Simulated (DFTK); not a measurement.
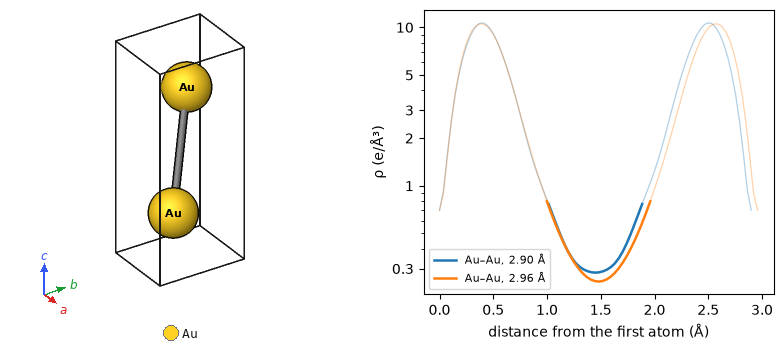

Figure 1: Au. Valence pseudo-density along straight lines between neighbouring atoms. Thin, pale parts lie inside the atomic spheres. The structure is drawn too.

Space group P6₃/mmc.

All numbers below come from DFTK, Kohn-Sham DFT of a periodic cell, PBE, dojo.nc.sr.PBE.v0_4_1.standard.upf.

The density is the valence pseudo-density of a pseudopotential calculation; it isn't the true density close to the nuclei.

### Compare the contacts.

Au–Au (2.90 Å): ρ is about 0.28 e/Å³ halfway.
Au–Au (2.96 Å): ρ at the midpoint is about 0.25 e/Å³.

The PBE single point behind this (2 atoms in its input) needed 6.1 min of wall time on one thread of Intel Xeon Platinum 8259CL (Skylake/Cascade Lake). The host was shared with other jobs, which can slow a run.
